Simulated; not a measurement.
**Single-point calculation of SrZn2As2 (charge +0.1)**

SrZn2As2 (5 atoms in the cell, total charge +0.1), computed with DFT r2SCAN, scalar-relativistic, plane waves, PAW, no spin polarisation.

The structure derives from a Materials Project entry. Figures and captions count atoms from 1; the log counts them from 0 in places.

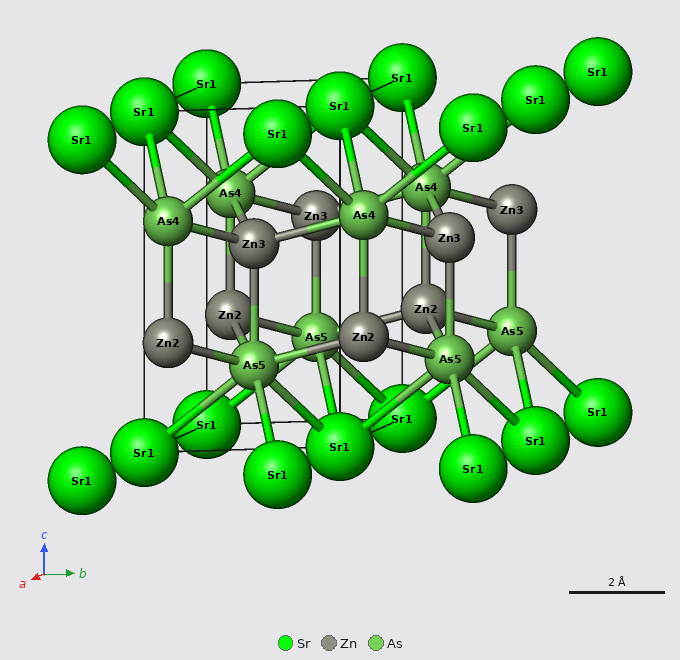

*The input geometry (ball-and-stick view of the cell of the calculation, repeated 2 × 2 × 1, seen slightly off an axis; atoms are numbered from 1 in the order of the input). An atom can appear more than once, as a periodic image.*

**Input**
```yaml
crystal:
  lattice:
    - [4.2158774965, 0.0, 0.0]
    - [-2.1079387482, 3.6510570112, 0.0]
    - [0.0, 0.0, 7.27099062]
  atoms:
    - { symbol: Sr, position: [0.0, 0.0, 0.0] }
    - { symbol: Zn, position: [0.66666667, 0.33333333, 0.37131616] }
    - { symbol: Zn, position: [0.33333333, 0.66666667, 0.62868384] }
    - { symbol: As, position: [0.66666667, 0.33333333, 0.72789612] }
    - { symbol: As, position: [0.33333333, 0.66666667, 0.27210388] }
total_charge: 0.1
basis:
  ecutwfc: 500
  fft_grid_basis: typed
kpoints:
  mp_grid: { grid: [9, 9, 6] }
hamiltonian:
  xc: r2scan
  pseudopotentials: { kind: paw }
scf:
  occupations: { method: gaussian, width: 0.05 }
output:
  forces: true
  stress: true
  eigenvalues: true
  bader: true
  write_density: true
  volumetric_format: npy
```

Launch command:
```bash
dft run input.yaml --threads 2 --pin off --max-ram 4096MiB --backend cpu --events-out ev --progress --plain --runs-dir out
```

**Output**
```
Engine: dft, aarch64-unknown-linux-gnu
Pseudopotentials: kind: paw
Pseudopotential: Sr, paw, valence charge 10, recommended cutoff 500 eV (meta_gga), Sr.paw
Pseudopotential: Zn, paw, valence charge 12, recommended cutoff 500 eV (meta_gga), Zn.paw
Pseudopotential: As, paw, valence charge 15, recommended cutoff 500 eV (meta_gga), As.paw
Functional definition: r2SCAN
  parameter k0 = 0.174
  parameter k1 = 0.065
  parameter a1 = 4.9479
  exchange = r2scan_x(k0 = k0, k1 = k1, a1 = a1)
  correlation = r2scan_c
Crystal: 5 atoms, lattice volume = 111.918 Å³
Basis set: ecut = 500 eV, 2901 PW (Γ), exchange–correlation on 128×128×216 points (64 copies of the dense FFT grid, shifted against one another)
Bands: 39, of which v1, the nominal top of the filled ones, is band 32 counted from 1 (31 counted from 0)
Symmetry: 12 space group operations
Space group: P-3m1 (ITA 164), of the structure as read, at distance tolerance 4.8e-5 Å
k-points: 62 of 486
Non-local potential: Sr, projectors of the file, l = 0: 3, l = 1: 2, l = 2: 2
Non-local potential: Zn, projectors of the file, l = 0: 2, l = 1: 2, l = 2: 3, l = 3: 1
Non-local potential: As, projectors of the file, l = 0: 2, l = 1: 2, l = 2: 3, l = 3: 1
PAW form: soft (Blöchl's): semilocal exchange-correlation on the pseudo side does not see the compensation charge
PAW frozen core: Sr, regenerated for the run's functional (the file was generated under x = pbe(κ = 0.804, μ = 0.2195149727645171), c = pbe(β = 0.06672455060314922))
PAW frozen core: Zn, regenerated for the run's functional (the file was generated under x = pbe(κ = 0.804, μ = 0.2195149727645171), c = pbe(β = 0.06672455060314922))
PAW frozen core: As, regenerated for the run's functional (the file was generated under x = pbe(κ = 0.804, μ = 0.2195149727645171), c = pbe(β = 0.06672455060314922))
PAW one-centre angular grid: Sr, 302 points (default); XC on 160 Gauss nodes
PAW one-centre angular grid: Zn, 590 points (default); XC on 261 of its mesh's 2673 points in the sphere
PAW one-centre angular grid: As, 590 points (default); XC on 160 Gauss nodes
Initial density: superposition of atomic densities (neutral atoms scaled as one to the charged cell's electrons: chi_scale 0, normalization atom), corrected by the library's trained network
Initial wavefunctions: pseudopotential atomic-orbital guess
Functional: x = r2scan, c = r2scan; τ floored in thin density (d = 2e-4 eV/Å³)
SCF iter   1: F=—  HF=-19940.609570 eV  |F-HF|=—  |Δ(HF+E_count)|=         —  Δρ=1.87e-2  dr2=3.16e-1  dr2_τ=1.29e-2  ethr=1.77e-3  ⟨swp⟩=8.5  Hψ=11936  notcnv=0  defer=7
preconditioner: auto → LDOS  [metal: Δε(μ)=0.031 eV  Ē_g=12.159 eV  σ=0.050 eV  W_gap=0.32  n_scr=34 (ndim 8)  ℏωp=22.7 eV  f_vac=0.025  D(μ)=0.68/eV (n_scr^D=2)  β→1.0]
SCF iter   2: F=—  HF=-19940.841067 eV  |F-HF|=—  |Δ(HF+E_count)|=   2.31e-1  Δρ=2.41e-2  dr2=6.61e-1  dr2_τ=3.83e-3  ethr=4.94e-4  ⟨swp⟩=3.8  Hψ=5551  notcnv=0  defer=131  recentre
SCF iter   3: F=—  HF=-19940.589952 eV  |F-HF|=—  |Δ(HF+E_count)|=   2.51e-1  Δρ=4.81e-3  dr2=1.83e-2  dr2_τ=5.90e-5  ethr=4.94e-4  ⟨swp⟩=3.2  Hψ=4606  notcnv=0  defer=126
SCF iter   4: F=—  HF=-19940.585004 eV  |F-HF|=—  |Δ(HF+E_count)|=   4.95e-3  Δρ=3.43e-4  dr2=2.29e-4  dr2_τ=7.04e-6  ethr=2.87e-5  ⟨swp⟩=2.0  Hψ=4115  notcnv=0  defer=96
automatic band count: iteration 4 solves 38 bands in place of 39: the levels show a gap, and the empty bands left out lie too high to hold charge; the band table lists the bands solved (type scf.n_extra_bands for more)
SCF iter   5: F=—  HF=-19940.584871 eV  |F-HF|=—  |Δ(HF+E_count)|=   1.34e-4  Δρ=1.12e-4  dr2=7.81e-6  dr2_τ=6.32e-7  ethr=3.59e-7  ⟨swp⟩=2.0  Hψ=4173  notcnv=0  defer=35
automatic band count: iteration 5 solves 37 bands in place of 38: the levels show a gap, and the empty bands left out lie too high to hold charge; the band table lists the bands solved (type scf.n_extra_bands for more)
SCF iter   6: F=—  HF=-19940.584876 eV  |F-HF|=—  |Δ(HF+E_count)|=   5.20e-6  Δρ=5.88e-5  dr2=4.29e-6  dr2_τ=8.33e-8  ethr=1.22e-8  ⟨swp⟩=2.0  Hψ=4229  notcnv=0  defer=35
SCF iter   7: F=—  HF=-19940.584877 eV  |F-HF|=—  |Δ(HF+E_count)|=   9.08e-7  Δρ=1.64e-5  dr2=4.11e-7  dr2_τ=2.91e-8  ethr=6.72e-9  ⟨swp⟩=2.0  Hψ=3345  notcnv=0  defer=35
SCF iter   8: F=-19940.584877 eV  HF=-19940.584877 eV  |F-HF|=2.68e-9  |Δ(HF+E_count)|=   8.42e-8  Δρ=4.40e-6  dr2=1.22e-8  dr2_τ=8.11e-10  ethr=1.56e-10  ⟨swp⟩=9.2  Hψ=10724  notcnv=0
SCF 1 converged in 8 iterations: F = -19940.584877 eV  dr2 = 1.22e-8
  greatest PAW one-centre occupation: 0.999 electrons in one spin orbital (limit 2), on the As atom at site 4 (counted from 0), in its partial waves of l = 2
SCF converged after 8 iterations
Free energy (F): -19940.584877 eV
Harris-Foulkes:  -19940.584877 eV  (|F-HF|=2.68e-9)
Internal energy: -19940.584013 eV  (E = F + TS)
E sigma→0 (E₀):  -19940.584445 eV
Entropy (-TS):   -0.000864 eV (-0.173 meV/atom)
Fermi energy:    8.706599 eV
--- Per-component energies (eV) ---
  E_band       = -539.440830
  E_kinetic    = 713.617881
  E_local      = -8246.790410  (includes V_loc(G=0)·N_el)
  E_nonlocal   = 94.832487
  E_hartree    = 3874.815921
  E_xc         = -560.416651
  E_vxc        = -454.008305  (∫ρ·V_xc dr)
  E_paw        = -10110.066274  (= ΣΔE_a)
  E_vpaw       = -420.629608  (= ΣTr[D̂ρ^β])
  E_aug_tail   = -0.000109  (compensation charges beyond the density's cutoff)
  E_vtau       = 23.900228  (kinetic-family band-sum trace: ∫τ·v_τ [+ j·A + Jᵃ·Aᵃ] dr)
  E_ewald      = -5703.150767
  E_core_change = -3.426089  (= ΣΔE_core)
  E_smearing   = -0.000864  (= −TS)
  E_closure    = 0.000000  (closes the sum)
  E_deformation_potential = 1.505504  (in the stress; not in F)
  Σ components = -19940.584877   (vs F -19940.584877, Δ=0.00e0)
--- Forces (eV/Å), atoms counted from 1 ---
  atom   1  Sr    -0.00000000     0.00000000     0.00000000
  atom   2  Zn     0.00000000     0.00000000     0.03179559
  atom   3  Zn     0.00000000    -0.00000000    -0.03179559
  atom   4  As     0.00000000     0.00000000    -0.05225003
  atom   5  As    -0.00000000    -0.00000000     0.05225003
  max |Σ_I F_I| component: 1.85e-17 eV/Å
--- Stress (GPa, compression-positive) ---
        0.086659      -0.000000       0.000000
       -0.000000       0.086659      -0.000000
        0.000000      -0.000000       0.425889
  P = ⅓ Tr σ = 0.1997 GPa (1.997 kbar)
--- Band table (eV; the first three rows and the last of 62) ---
  k-point 0: bands = ["-27.4544", "-26.5470", "-26.5470", "-26.5468", "-26.5468", "-26.5279", "-26.5279", "-26.5278", "-26.5277", "-26.5275", "-26.5275", "-8.9879", "-8.8133", "-8.8133", "-3.2545", "-2.0759", "1.4712", "1.4712", "1.5306", "1.5306", "1.7287", "1.7287", "1.7461", "1.8179", "1.9300", "1.9300", "3.8976", "7.7524", "7.7524", "8.9221", "9.0613", "9.0613", "9.8025", "10.3887", "11.5234", "12.4654", "12.4654"]
  k-point 1: bands = ["-27.4544", "-26.5470", "-26.5470", "-26.5468", "-26.5468", "-26.5278", "-26.5278", "-26.5278", "-26.5277", "-26.5275", "-26.5275", "-8.9890", "-8.8133", "-8.8133", "-3.1998", "-2.1513", "1.4698", "1.4698", "1.5318", "1.5318", "1.6950", "1.7297", "1.7297", "1.8230", "1.9290", "1.9290", "4.1059", "7.8132", "7.8132", "8.3130", "8.9333", "8.9333", "9.8037", "10.8809", "11.7096", "12.5263", "12.5263"]
  k-point 2: bands = ["-27.4544", "-26.5470", "-26.5470", "-26.5468", "-26.5468", "-26.5278", "-26.5278", "-26.5277", "-26.5277", "-26.5275", "-26.5275", "-8.9911", "-8.8133", "-8.8133", "-3.0598", "-2.3318", "1.4669", "1.4669", "1.5342", "1.5342", "1.6161", "1.7317", "1.7317", "1.8258", "1.9271", "1.9271", "4.5851", "7.4286", "7.9857", "7.9857", "8.6405", "8.6405", "9.8239", "11.1279", "12.4684", "12.4684", "12.5433"]
  k-point 61: bands = ["-27.4416", "-26.5467", "-26.5466", "-26.5466", "-26.5449", "-26.5280", "-26.5279", "-26.5279", "-26.5271", "-26.5271", "-26.5262", "-8.9799", "-8.9799", "-8.8906", "-1.9469", "-1.9469", "1.6110", "1.6262", "1.6262", "1.6634", "1.6725", "1.7366", "1.7366", "1.8633", "2.0422", "2.0422", "3.9664", "3.9664", "5.2709", "6.2941", "7.0948", "7.0948", "11.4967", "11.4967", "13.9978", "14.0765", "14.2437"]
--- Bader charges: 5 sites ---
  site symbol  charge [e]  shift [e]
     0     Sr      1.4361     0.0000
     1     Zn      0.5643     0.0028
     2     Zn      0.5643     0.0028
     3     As     -1.2324     0.0028
     4     As     -1.2323     0.0028
  estimated error of the sums over rays = 4.8e-4 e
```

**Summary**

- outcome: converged
- space group (tolerance 0.01 Å): P-3m1 (164)
- electrons treated: 63.900
- free energy: −19940.5849 eV
- Fermi energy: 8.707 eV
- gap on the k-point mesh: none (metallic)
- pressure: 0.20 GPa
- largest force (length of the vector): 0.052 eV/Å
- hardware: 2 threads of Arm Neoverse N1, 98 GiB of memory available, shared host
- wall time: 68 s (CPU time 2.2 min)
- peak memory: 0.76 GiB

The cell is charged and computed with a neutralising background, so its energy and pressure depend on the cell and aren't those of a real crystal.
